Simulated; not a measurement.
Geometry relaxation of Na8Tl7O8 (charge −1) (part 1 of 3)

- system: Na8Tl7O8 (defect cell, 23 atoms in the cell, total charge −1)
- method: DFT PBE, scalar-relativistic, plane waves, PAW, no spin polarisation

The structure derives from a Materials Project entry. It belongs to a series of runs on one base structure; here: Tl vacancy, atoms relaxed.

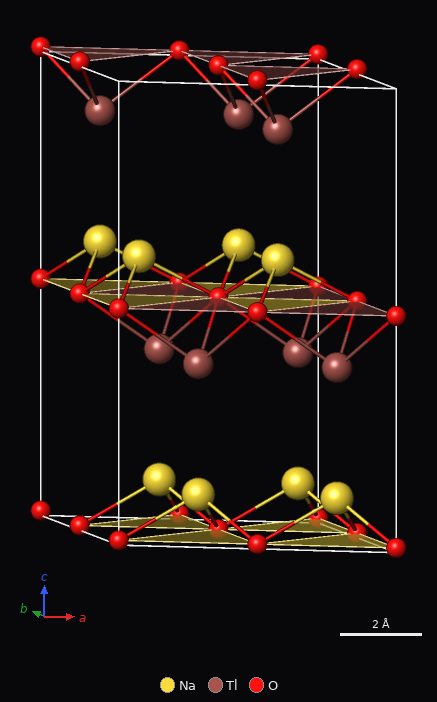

Figure 1. The input geometry (polyhedral view of the cell of the calculation, seen slightly off an axis; polyhedra are completed across the faces of the cell).

## Input
```yaml
crystal:
  lattice:
    - [3.5544623058, -6.1565093072, 0.0]
    - [-7.1089246115, 0.0, 0.0]
    - [0.0, 0.0, -11.5941106184]
  atoms:
    - { symbol: Na, position: [0.3333333333, 0.1666666667, 0.1040186457] }
    - { symbol: Na, position: [0.8333333333, 0.1666666667, 0.1040186457] }
    - { symbol: Na, position: [0.3333333333, 0.6666666667, 0.1040186457] }
    - { symbol: Na, position: [0.8333333333, 0.6666666667, 0.1040186457] }
    - { symbol: Na, position: [0.1666666667, 0.3333333333, 0.6040186457] }
    - { symbol: Na, position: [0.6666666667, 0.3333333333, 0.6040186457] }
    - { symbol: Na, position: [0.1666666667, 0.8333333333, 0.6040186457] }
    - { symbol: Na, position: [0.6666666667, 0.8333333333, 0.6040186457] }
    - { symbol: Tl, position: [0.6666666667, 0.3333333333, 0.8857287072] }
    - { symbol: Tl, position: [0.1666666667, 0.8333333333, 0.8857287072] }
    - { symbol: Tl, position: [0.6666666667, 0.8333333333, 0.8857287072] }
    - { symbol: Tl, position: [0.3333333333, 0.1666666667, 0.3857287072] }
    - { symbol: Tl, position: [0.8333333333, 0.1666666667, 0.3857287072] }
    - { symbol: Tl, position: [0.3333333333, 0.6666666667, 0.3857287072] }
    - { symbol: Tl, position: [0.8333333333, 0.6666666667, 0.3857287072] }
    - { symbol: O, position: [0.5, 0.0, 0.0102526471] }
    - { symbol: O, position: [1.0, 0.0, 0.0102526471] }
    - { symbol: O, position: [0.5, 0.5, 0.0102526471] }
    - { symbol: O, position: [1.0, 0.5, 0.0102526471] }
    - { symbol: O, position: [0.0, 0.0, 0.5102526471] }
    - { symbol: O, position: [0.5, 0.0, 0.5102526471] }
    - { symbol: O, position: [0.0, 0.5, 0.5102526471] }
    - { symbol: O, position: [0.5, 0.5, 0.5102526471] }
total_charge: -1
basis:
  ecutwfc: 420
kpoints:
  mp_grid: { grid: [6, 6, 2] }
hamiltonian:
  xc: pbe
scf:
  occupations: { method: gaussian, width: 0.05 }
output:
  forces: true
  stress: true
  eigenvalues: true
  write_density: true
  write_potential: true
  elf: true
  volumetric_format: npy
relax:
  adjacent_minimum: "off"
  f_tol: 0.02
  max_steps: 50
```

Run on 4 threads of Arm Neoverse V1, 24 GiB of memory available, shared host.

Launch command:
```bash
dft run input.yaml --threads 4 --pin off --max-ram 9216MiB --backend cpu --events-out ev --progress --plain --runs-dir out
```

## The program's output
```
Warning: output.stress: scf.convergence.dr2_threshold = 1e-7 eV (the SCF's general default) is looser than the 2.3e-9 eV advised for a printed stress (1e-10 eV for each atom of the cell: 23). What an SCF threshold leaves in a stress goes as its square root, and in the free energy as the threshold itself, and one threshold admits the most on a small cell: of the crystals measured, under no hybrid functional and no lock of the moments, on runs that ended without the residual-converged pass, on stresses that held no estimate of that error, the worst erred by over 100 MPa in a component at 1e-7 eV an atom and by under 5 at 1e-10. Every solve of this run answers to scf.convergence.dr2_threshold, and the tensor of one is reported: a single SCF on the reported geometry and on this run's grids (its basis.xc_grid and basis.ecutrho_ratio typed), with scf.convergence.dr2_threshold at 2.3e-9 eV or tighter, prints it and tightens no other solve. Else set scf.convergence.dr2_threshold to 2.3e-9 eV or tighter. The threshold is an SCF's pass mark: one that does not reach it within its budget of iterations ends unconverged, or closes short of it on a stop that the run arms, and scf.convergence.dr2_threshold's page says what that costs each kind of run
Engine: dft, aarch64-unknown-linux-gnu
Pseudopotentials: kind: paw
Pseudopotential: Na, paw, valence charge 9, recommended cutoff 420 eV (normal), Na.paw
Pseudopotential: Tl, paw, valence charge 13, recommended cutoff 420 eV (normal), Tl.paw
Pseudopotential: O, paw, valence charge 6, recommended cutoff 420 eV (normal), O.paw
Functional definition: PBE
  parameter kappa = 0.804
  parameter beta = 0.06672455060314922
  exchange = pbe_x(kappa = kappa, mu = beta*pi^2/3)
  correlation = pbe_c(beta = beta)
Crystal: 23 atoms, lattice volume = 507.430 Å³
Basis set: ecut = 420 eV, 9921 PW (Γ), exchange–correlation on 96×96×160 points (8 copies of the dense FFT grid, shifted against one another)
Bands: 129, of which v1, the nominal top of the filled ones, is band 106 counted from 1 (105 counted from 0)
Symmetry: 6 space group operations
Space group: P3m1 (ITA 156), of the structure as read, at distance tolerance 8.0e-5 Å
k-points: 14 of 72 (time reversal used)
Non-local potential: Na, projectors of the file, l = 0: 3, l = 1: 2, l = 2: 1
Non-local potential: Tl, projectors of the file, l = 0: 2, l = 1: 2, l = 2: 2, l = 3: 1
Non-local potential: O, projectors of the file, l = 0: 2, l = 1: 2, l = 2: 1
PAW form: soft (Blöchl's): semilocal exchange-correlation on the pseudo side does not see the compensation charge
PAW one-centre angular grid: Na, 110 points (default); XC on 64 Gauss nodes
PAW one-centre angular grid: Tl, 590 points (default); XC on 64 Gauss nodes
PAW one-centre angular grid: O, 110 points (default); XC on 64 Gauss nodes
Initial density: superposition of atomic densities (neutral atoms scaled as one to the charged cell's electrons: chi_scale 0, normalization atom), corrected by the library's trained network
Initial wavefunctions: pseudopotential atomic-orbital guess
Functional: x = pbe(κ = 0.804, μ = 0.2195149727645171), c = pbe(β = 0.06672455060314922)
SCF iter   1: F=—  HF=-96535.941497 eV  |F-HF|=—  |Δ(HF+E_count)|=         —  Δρ=1.16e-2  dr2=9.29e-1  ethr=1.77e-3  ⟨swp⟩=5.9  Hψ=7027  notcnv=0  defer=24
preconditioner: auto → Resta (q_TF=auto, 2.359 Å⁻¹)  ε∞=3.3  [insulator: Δε(μ)=0.628 eV  Ē_g=15.352 eV  σ=0.050 eV  W_gap=1.00  n_scr=110 (ndim 8)  ℏωp=23.1 eV  f_vac=0.185  D(μ)=0.00/eV (n_scr^D=0)  ε∞_Penn≈3.3]
SCF iter   2: F=—  HF=-96535.656652 eV  |F-HF|=—  |Δ(HF+E_count)|=   2.85e-1  Δρ=5.17e-3  dr2=2.15e-1  ethr=4.38e-4  ⟨swp⟩=3.0  Hψ=3579  notcnv=0  defer=225
SCF iter   3: F=—  HF=-96535.611949 eV  |F-HF|=—  |Δ(HF+E_count)|=   4.47e-2  Δρ=3.93e-3  dr2=1.23e-1  ethr=1.01e-4  ⟨swp⟩=2.0  Hψ=2714  notcnv=0  defer=225
SCF iter   4: F=—  HF=-96535.588812 eV  |F-HF|=—  |Δ(HF+E_count)|=   2.31e-2  Δρ=1.23e-3  dr2=1.22e-2  ethr=5.79e-5  ⟨swp⟩=2.1  Hψ=3114  notcnv=0  defer=226
SCF iter   5: F=—  HF=-96535.589424 eV  |F-HF|=—  |Δ(HF+E_count)|=   6.12e-4  Δρ=1.68e-3  dr2=1.71e-2  ethr=5.75e-6  ⟨swp⟩=2.0  Hψ=2587  notcnv=0  defer=226
SCF iter   6: F=—  HF=-96535.587208 eV  |F-HF|=—  |Δ(HF+E_count)|=   2.22e-3  Δρ=3.13e-4  dr2=8.80e-4  ethr=5.75e-6  ⟨swp⟩=2.0  Hψ=2541  notcnv=0  defer=226
SCF iter   7: F=—  HF=-96535.587840 eV  |F-HF|=—  |Δ(HF+E_count)|=   6.32e-4  Δρ=1.95e-4  dr2=2.15e-4  ethr=4.15e-7  ⟨swp⟩=2.0  Hψ=2625  notcnv=0  defer=228
SCF iter   8: F=—  HF=-96535.587845 eV  |F-HF|=—  |Δ(HF+E_count)|=   4.71e-6  Δρ=1.01e-4  dr2=7.22e-5  ethr=1.01e-7  ⟨swp⟩=2.1  Hψ=2618  notcnv=0  defer=230
SCF iter   9: F=-96535.587852 eV  HF=-96535.587849 eV  |F-HF|=3.06e-6  |Δ(HF+E_count)|=   3.91e-6  Δρ=2.96e-5  dr2=5.84e-6  ethr=4.72e-9  ⟨swp⟩=14.1  Hψ=14700  notcnv=0
SCF 1 converged in 9 iterations: F = -96535.587852 eV  dr2 = 5.84e-6
  greatest PAW one-centre occupation: 0.999 electrons in one spin orbital (limit 2), on the Na atom at site 3 (counted from 0), in its partial waves of l = 0
relax step   1: F+E_penalty+E_count = -96535.58785184 eV  Δ(F+E_penalty+E_count) = +0.000e0 eV  max|allowed force component| = 8.687e-1 eV/Å  Δτ_max = 0.0000 Å  (9 SCF iters, dr2 threshold 1.00e-5 eV, accepted)
Initial density: handed on by an earlier stage of this run
Initial wavefunctions: those handed on with the density
iter 1 solved again at ethr=2.50e-4 eV; its pass at ethr=3.10e-3 eV (dr2=5.29e-1 eV) is discarded
SCF iter   1: F=—  HF=-96536.260628 eV  |F-HF|=—  |Δ(HF+E_count)|=         —  Δρ=1.23e-2  dr2=5.28e-1  ethr=2.50e-4  ⟨swp⟩=1.0  Hψ=6313  notcnv=0  defer=228
preconditioner: auto → Resta (q_TF=auto, 2.359 Å⁻¹)  ε∞=3.2  [insulator: Δε(μ)=0.604 eV  Ē_g=15.702 eV  σ=0.050 eV  W_gap=1.00  n_scr=110 (ndim 8)  ℏωp=23.1 eV  f_vac=0.180  D(μ)=0.00/eV (n_scr^D=0)  ε∞_Penn≈3.2]
SCF iter   2: F=—  HF=-96536.127703 eV  |F-HF|=—  |Δ(HF+E_count)|=   1.33e-1  Δρ=5.97e-3  dr2=1.34e-1  ethr=2.49e-4  ⟨swp⟩=2.0  Hψ=2624  notcnv=0  defer=228
SCF iter   3: F=—  HF=-96536.110482 eV  |F-HF|=—  |Δ(HF+E_count)|=   1.72e-2  Δρ=4.02e-3  dr2=9.53e-2  ethr=6.32e-5  ⟨swp⟩=2.0  Hψ=3133  notcnv=0  defer=234
SCF iter   4: F=—  HF=-96536.096288 eV  |F-HF|=—  |Δ(HF+E_count)|=   1.42e-2  Δρ=8.50e-4  dr2=3.23e-3  ethr=4.50e-5  ⟨swp⟩=2.0  Hψ=2616  notcnv=0  defer=234
SCF iter   5: F=—  HF=-96536.097041 eV  |F-HF|=—  |Δ(HF+E_count)|=   7.53e-4  Δρ=6.79e-4  dr2=2.93e-3  ethr=1.52e-6  ⟨swp⟩=2.0  Hψ=2776  notcnv=0  defer=234
SCF iter   6: F=—  HF=-96536.096762 eV  |F-HF|=—  |Δ(HF+E_count)|=   2.79e-4  Δρ=1.68e-4  dr2=2.01e-4  ethr=1.38e-6  ⟨swp⟩=2.0  Hψ=2639  notcnv=0  defer=234
SCF iter   7: F=-96536.096855 eV  HF=-96536.096845 eV  |F-HF|=9.34e-6  |Δ(HF+E_count)|=   8.34e-5  Δρ=7.35e-5  dr2=3.83e-5  ethr=2.22e-8  ⟨swp⟩=13.9  Hψ=15109  notcnv=0
SCF 2 converged in 7 iterations: F = -96536.096855 eV  dr2 = 3.83e-5
relax step   2: F+E_penalty+E_count = -96536.09685456 eV  Δ(F+E_penalty+E_count) = -5.090e-1 eV  max|allowed force component| = 5.415e-1 eV/Å  Δτ_max = 0.1921 Å  (7 SCF iters, dr2 threshold 4.72e-5 eV, accepted)
iter 1 solved again at ethr=4.80e-4 eV; its pass at ethr=3.10e-3 eV (dr2=1.02e0 eV) is discarded
SCF iter   1: F=—  HF=-96536.395484 eV  |F-HF|=—  |Δ(HF+E_count)|=         —  Δρ=1.56e-2  dr2=1.02e0  ethr=4.80e-4  ⟨swp⟩=1.0  Hψ=6608  notcnv=0  defer=220
preconditioner: auto → Resta (q_TF=auto, 2.359 Å⁻¹)  ε∞=3.2  [insulator: Δε(μ)=0.745 eV  Ē_g=15.671 eV  σ=0.050 eV  W_gap=1.00  n_scr=110 (ndim 8)  ℏωp=23.1 eV  f_vac=0.182  D(μ)=0.00/eV (n_scr^D=0)  ε∞_Penn≈3.2]
SCF iter   2: F=—  HF=-96536.139123 eV  |F-HF|=—  |Δ(HF+E_count)|=   2.56e-1  Δρ=7.29e-3  dr2=2.01e-1  ethr=4.80e-4  ⟨swp⟩=2.0  Hψ=2266  notcnv=0  defer=220
SCF iter   3: F=—  HF=-96536.108449 eV  |F-HF|=—  |Δ(HF+E_count)|=   3.07e-2  Δρ=4.85e-3  dr2=1.30e-1  ethr=9.50e-5  ⟨swp⟩=2.4  Hψ=3406  notcnv=0  defer=214
SCF iter   4: F=—  HF=-96536.089113 eV  |F-HF|=—  |Δ(HF+E_count)|=   1.93e-2  Δρ=1.46e-3  dr2=1.40e-2  ethr=6.15e-5  ⟨swp⟩=2.0  Hψ=2733  notcnv=0  defer=214
SCF iter   5: F=—  HF=-96536.087707 eV  |F-HF|=—  |Δ(HF+E_count)|=   1.41e-3  Δρ=5.43e-4  dr2=2.24e-3  ethr=6.61e-6  ⟨swp⟩=2.0  Hψ=1953  notcnv=0  defer=214
SCF iter   6: F=—  HF=-96536.087707 eV  |F-HF|=—  |Δ(HF+E_count)|=   2.13e-7  Δρ=3.43e-4  dr2=7.21e-4  ethr=1.05e-6  ⟨swp⟩=2.0  Hψ=2587  notcnv=0  defer=214
SCF iter   7: F=—  HF=-96536.087748 eV  |F-HF|=—  |Δ(HF+E_count)|=   4.10e-5  Δρ=1.01e-4  dr2=7.41e-5  ethr=3.40e-7  ⟨swp⟩=2.0  Hψ=2450  notcnv=0  defer=214
SCF iter   8: F=—  HF=-96536.087827 eV  |F-HF|=—  |Δ(HF+E_count)|=   7.87e-5  Δρ=1.43e-4  dr2=1.17e-4  ethr=8.65e-9  ⟨swp⟩=15.4  Hψ=16885  notcnv=0
SCF iter   9: F=-96536.087824 eV  HF=-96536.087819 eV  |F-HF|=4.65e-6  |Δ(HF+E_count)|=   7.92e-6  Δρ=1.74e-5  dr2=2.71e-6  ethr=8.65e-9  ⟨swp⟩=9.0  Hψ=13154  notcnv=0
SCF 3 converged in 9 iterations: F = -96536.087824 eV  dr2 = 2.71e-6
relax step   3: F+E_penalty+E_count = -96536.08782363 eV  Δ(F+E_penalty+E_count) = +9.031e-3 eV  max|allowed force component| = 5.356e-1 eV/Å  Δτ_max = 0.1925 Å  (9 SCF iters, dr2 threshold 1.83e-5 eV, rejected (line search))
SCF iter   1: F=—  HF=-96536.374692 eV  |F-HF|=—  |Δ(HF+E_count)|=         —  Δρ=1.17e-2  dr2=5.24e-1  ethr=2.53e-3  ⟨swp⟩=4.1  Hψ=4327  notcnv=0  defer=69
preconditioner: auto → Resta (q_TF=auto, 2.359 Å⁻¹)  ε∞=3.2  [insulator: Δε(μ)=0.772 eV  Ē_g=15.684 eV  σ=0.050 eV  W_gap=1.00  n_scr=110 (ndim 8)  ℏωp=23.1 eV  f_vac=0.188  D(μ)=0.00/eV (n_scr^D=0)  ε∞_Penn≈3.2]
SCF iter   2: F=—  HF=-96536.241612 eV  |F-HF|=—  |Δ(HF+E_count)|=   1.33e-1  Δρ=5.49e-3  dr2=1.07e-1  ethr=2.47e-4  ⟨swp⟩=2.0  Hψ=2488  notcnv=0  defer=229
SCF iter   3: F=—  HF=-96536.228221 eV  |F-HF|=—  |Δ(HF+E_count)|=   1.34e-2  Δρ=3.66e-3  dr2=6.97e-2  ethr=5.03e-5  ⟨swp⟩=2.0  Hψ=2658  notcnv=0  defer=229
SCF iter   4: F=—  HF=-96536.216873 eV  |F-HF|=—  |Δ(HF+E_count)|=   1.13e-2  Δρ=8.80e-4  dr2=4.50e-3  ethr=3.29e-5  ⟨swp⟩=2.0  Hψ=2653  notcnv=0  defer=229
SCF iter   5: F=—  HF=-96536.216640 eV  |F-HF|=—  |Δ(HF+E_count)|=   2.33e-4  Δρ=3.85e-4  dr2=1.21e-3  ethr=2.12e-6  ⟨swp⟩=2.0  Hψ=2454  notcnv=0  defer=228
SCF iter   6: F=—  HF=-96536.216633 eV  |F-HF|=—  |Δ(HF+E_count)|=   6.95e-6  Δρ=2.41e-4  dr2=3.79e-4  ethr=5.72e-7  ⟨swp⟩=2.0  Hψ=2614  notcnv=0  defer=228
SCF iter   7: F=—  HF=-96536.216638 eV  |F-HF|=—  |Δ(HF+E_count)|=   5.47e-6  Δρ=7.19e-5  dr2=3.88e-5  ethr=1.79e-7  ⟨swp⟩=2.0  Hψ=1923  notcnv=0  defer=228
SCF iter   8: F=—  HF=-96536.216970 eV  |F-HF|=—  |Δ(HF+E_count)|=   3.32e-4  Δρ=6.83e-5  dr2=2.62e-5  ethr=1.83e-8  ⟨swp⟩=2.0  Hψ=2860  notcnv=0  defer=228
SCF iter   9: F=—  HF=-96536.216970 eV  |F-HF|=—  |Δ(HF+E_count)|=   2.29e-7  Δρ=1.38e-5  dr2=1.73e-6  ethr=1.24e-8  ⟨swp⟩=2.0  Hψ=2558  notcnv=0  defer=228
SCF iter  10: F=—  HF=-96536.216972 eV  |F-HF|=—  |Δ(HF+E_count)|=   1.43e-6  Δρ=5.83e-6  dr2=3.47e-7  ethr=8.17e-10  ⟨swp⟩=2.0  Hψ=2010  notcnv=0  defer=228
SCF iter  11: F=-96536.216972 eV  HF=-96536.216972 eV  |F-HF|=4.93e-8  |Δ(HF+E_count)|=   5.79e-7  Δρ=2.30e-6  dr2=4.94e-8  ethr=4.72e-11  ⟨swp⟩=14.1  Hψ=12996  notcnv=0
SCF 4 converged in 11 iterations: F = -96536.216972 eV  dr2 = 4.94e-8
relax step   4: F+E_penalty+E_count = -96536.21697233 eV  Δ(F+E_penalty+E_count) = -1.201e-1 eV  max|allowed force component| = 1.477e-1 eV/Å  Δτ_max = 0.0963 Å  (11 SCF iters, accepted)
SCF iter   1: F=—  HF=-96536.236496 eV  |F-HF|=—  |Δ(HF+E_count)|=         —  Δρ=2.70e-3  dr2=4.03e-2  ethr=1.08e-4  ⟨swp⟩=3.1  Hψ=3632  notcnv=0  defer=228
preconditioner: auto → Resta (q_TF=auto, 2.359 Å⁻¹)  ε∞=3.2  [insulator: Δε(μ)=0.744 eV  Ē_g=15.667 eV  σ=0.050 eV  W_gap=1.00  n_scr=110 (ndim 8)  ℏωp=23.1 eV  f_vac=0.187  D(μ)=0.00/eV (n_scr^D=0)  ε∞_Penn≈3.2]
SCF iter   2: F=—  HF=-96536.230009 eV  |F-HF|=—  |Δ(HF+E_count)|=   6.49e-3  Δρ=1.86e-3  dr2=1.48e-2  ethr=1.90e-5  ⟨swp⟩=2.0  Hψ=3085  notcnv=0  defer=228
SCF iter   3: F=—  HF=-96536.227694 eV  |F-HF|=—  |Δ(HF+E_count)|=   2.32e-3  Δρ=9.27e-4  dr2=4.58e-3  ethr=7.00e-6  ⟨swp⟩=2.0  Hψ=2571  notcnv=0  defer=228
SCF iter   4: F=—  HF=-96536.226884 eV  |F-HF|=—  |Δ(HF+E_count)|=   8.10e-4  Δρ=4.11e-4  dr2=9.53e-4  ethr=2.16e-6  ⟨swp⟩=2.0  Hψ=2733  notcnv=0  defer=228
SCF iter   5: F=—  HF=-96536.226982 eV  |F-HF|=—  |Δ(HF+E_count)|=   9.79e-5  Δρ=1.28e-4  dr2=1.16e-4  ethr=4.50e-7  ⟨swp⟩=2.0  Hψ=2782  notcnv=0  defer=228
SCF iter   6: F=—  HF=-96536.226969 eV  |F-HF|=—  |Δ(HF+E_count)|=   1.29e-5  Δρ=3.97e-5  dr2=9.47e-6  ethr=5.48e-8  ⟨swp⟩=2.1  Hψ=2770  notcnv=0  defer=228
SCF iter   7: F=—  HF=-96536.226976 eV  |F-HF|=—  |Δ(HF+E_count)|=   7.22e-6  Δρ=3.77e-5  dr2=8.86e-6  ethr=4.47e-9  ⟨swp⟩=2.0  Hψ=2668  notcnv=0  defer=228
SCF iter   8: F=-96536.226976 eV  HF=-96536.226976 eV  |F-HF|=5.06e-7  |Δ(HF+E_count)|=   3.82e-7  Δρ=7.34e-6  dr2=5.04e-7  ethr=7.65e-10  ⟨swp⟩=12.5  Hψ=13491  notcnv=0
SCF 5 converged in 8 iterations: F = -96536.226976 eV  dr2 = 5.04e-7
relax step   5: F+E_penalty+E_count = -96536.22697605 eV  Δ(F+E_penalty+E_count) = -1.000e-2 eV  max|allowed force component| = 7.939e-2 eV/Å  Δτ_max = 0.0556 Å  (8 SCF iters, dr2 threshold 1.62e-6 eV, accepted)
```

The PBE relaxation behind this (23 atoms in its input) took 3.6 min of wall time on 4 threads of Arm Neoverse V1. The machine was shared, and the program was a development build.
